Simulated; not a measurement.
Run report: HCl, geometry relaxation

The run: geometry relaxation of HCl. Method and program: RKS PBE0-D4/def2-TZVP.

Figures and captions count atoms from 1; the log counts them from 0 in places.

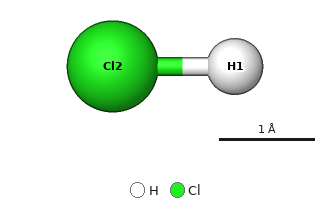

Fig. 1: The input geometry (ball-and-stick view, seen on its broad side; atoms are numbered from 1 in the order of the input). Bond lengths as drawn: Cl–H 1.28 Å.

Input file
```yaml
crystal:
  periodic: [false, false, false]
  atoms:
    - {symbol: H, position_ang: [2.325479, 1.190815, 0.457069]}
    - {symbol: Cl, position_ang: [2.744873, -0.021442, 0.383323]}
basis:
  gaussian: {orbitals: def2-TZVP}
hamiltonian: {xc: pbe0, dispersion: d4}
relax: {f_tol: 0.005, max_steps: 200}
```

Run as:
```bash
dft run in.yaml --threads 4 --pin off --events-out ev --progress --plain --max-ram 41984MiB --backend cpu
```

Output
```
Functional definition: PBE0
  name "PBE0"
  cite "Adamo & Barone, J. Chem. Phys. 110, 6158 (1999) doi:10.1063/1.478522"
  cite "Perdew, Burke & Ernzerhof, Phys. Rev. Lett. 77, 3865 (1996) doi:10.1103/PhysRevLett.77.3865"
  parent pbe
  parameter a = 0.25
  parameter kappa = 0.804
  parameter beta = 0.06672455060314922
  exchange = (1 - a)*pbe_x(kappa = kappa, mu = beta*pi^2/3) + a*exact_x
  correlation = pbe_c(beta = beta)
312 factors; their error is unknown
mean field evaluation 1: about -12535.0590 eV, gradient 9.4e0 eV
mean field evaluation 2: about -12535.1394 eV, gradient 8.7e0 eV
mean field evaluation 4: about -12535.2773 eV, gradient 2.2e-1 eV
mean field evaluation 8: about -12535.3159 eV, gradient 5.7e-4 eV
mean field -12535.31587669 eV, -460.6643617259 hartree, gradient 4.2e-5 eV, S^2 0.000000; 0 other end points of the search recorded, 0 dependent functions left out
the calculation of the forces begins
reference -12535.31589206 eV, -460.6643622910 hartree; 9, 9 occupied and 34, 34 virtual orbitals, 312 factors
relax step   1: F+E_penalty+E_count = -12535.32045933 eV  Δ(F+E_penalty+E_count) = +0.000e0 eV  max|allowed force component| = 1.804e-1 eV/Å  Δτ_max = 0.0000 Å  (20 SCF iters, accepted)
these checks for a lower state are left out or cut short: starts, cluster_reference, orbital_swaps, neighbouring_geometries, increment
312 factors; their error is unknown
mean field evaluation 16: about -12535.3164 eV, gradient 9.5e-6 eV
mean field -12535.31636173 eV, -460.6643795510 hartree, gradient 9.9e-6 eV, S^2 0.000000; 0 other end points of the search recorded, 0 dependent functions left out
the calculation of the forces begins
reference -12535.31637709 eV, -460.6643801154 hartree; 9, 9 occupied and 34, 34 virtual orbitals, 312 factors
relax step   2: F+E_penalty+E_count = -12535.32094156 eV  Δ(F+E_penalty+E_count) = -4.822e-4 eV  max|allowed force component| = 7.357e-2 eV/Å  Δτ_max = 0.0018 Å  (25 SCF iters, accepted)
these checks for a lower state are left out or cut short: starts, cluster_reference, orbital_swaps, neighbouring_geometries, increment
312 factors; their error is unknown
mean field -12535.31645842 eV, -460.6643831041 hartree, gradient 1.0e-5 eV, S^2 0.000000; 0 other end points of the search recorded, 0 dependent functions left out
the calculation of the forces begins
reference -12535.31647376 eV, -460.6643836680 hartree; 9, 9 occupied and 34, 34 virtual orbitals, 312 factors
relax step   3: F+E_penalty+E_count = -12535.32103631 eV  Δ(F+E_penalty+E_count) = -9.474e-5 eV  max|allowed force component| = 7.258e-4 eV/Å  Δτ_max = 0.0012 Å  (25 SCF iters, accepted)
312 factors; their error is unknown
mean field evaluation 32: about -12535.1428 eV, gradient 8.7e0 eV
```

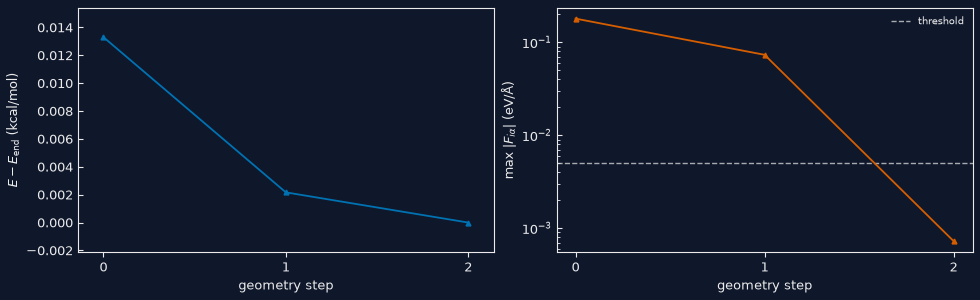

Fig. 2: Progress of the relaxation, step by step (the first geometry is step 0 here and step 1 in the log). The atoms keep their places after the best rigid fit (all moves are under 0.005 Å). Among the contacts that change: H1–Cl2 1.285 → 1.279 Å. Over 2 geometry steps the energy falls by 0.01 kcal/mol. The largest force component goes from 0.18 to 0.00073 eV/Å. (Atoms are counted from 1 in the order of the input.)

```
mean field -12535.31645842 eV, -460.6643831041 hartree, gradient 1.0e-5 eV, S^2 0.000000; 1 other end points of the search recorded, 0 dependent functions left out
the calculation of the forces begins
reference -12535.31647376 eV, -460.6643836680 hartree; 9, 9 occupied and 34, 34 virtual orbitals, 312 factors
Total energy: -12535.32105165 eV, -460.6645519024 hartree
Atom 0 at     2.326463     1.187972     0.456896 Å, force    -0.000251     0.000726     0.000044 eV/Å
Atom 1 at     2.743889    -0.018599     0.383496 Å, force     0.000251    -0.000726    -0.000044 eV/Å
Dipole moment:    -0.085718     0.247768     0.015073 e Å
```

Trajectory as extended XYZ (Å, eV, eV/Å), 3 frames, from step=1 to step=3
```
2
Properties=species:S:1:pos:R:3:forces:R:3 step=1 energy=-12535.32046
H     2.3255    1.1908    0.4571    0.0624  -0.1804  -0.0110
Cl    2.7449   -0.0214    0.3833   -0.0624   0.1804   0.0110
2
Properties=species:S:1:pos:R:3:forces:R:3 step=2 energy=-12535.32094
H     2.3261    1.1891    0.4570    0.0255  -0.0736  -0.0045
Cl    2.7443   -0.0198    0.3834   -0.0255   0.0736   0.0045
2
Properties=species:S:1:pos:R:3:forces:R:3 step=3 energy=-12535.32104
H     2.3265    1.1880    0.4569   -0.0003   0.0007   0.0000
Cl    2.7439   -0.0186    0.3835    0.0003  -0.0007   0.0000
```

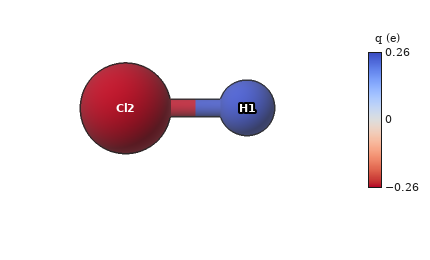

Fig. 3: Mulliken charges, as the colour of each atom (ball-and-stick view, seen on its broad side; atoms are numbered from 1 in the order of the input; Mulliken charges depend strongly on the basis). By element: H +0.25 and Cl −0.25 e.

Summary

| quantity | value |
| --- | --- |
| outcome | converged |
| total energy | −12535.3211 eV |
| mean-field energy | −12535.3165 eV |
| dispersion energy | −0.0046 eV |
| SCF solution under orbital rotations | stable |
| largest force (length of the vector) at the end | 0.001 eV/Å |
| dipole moment | 1.26 D |
| hardware | 4 CPU threads, shared host |
| wall time | 0.91 s (CPU time 1.1 s) |
| peak memory | 1 GiB |

Hardware: 4 threads of AMD EPYC 7R13. The machine was shared with other jobs. The program was a development build.
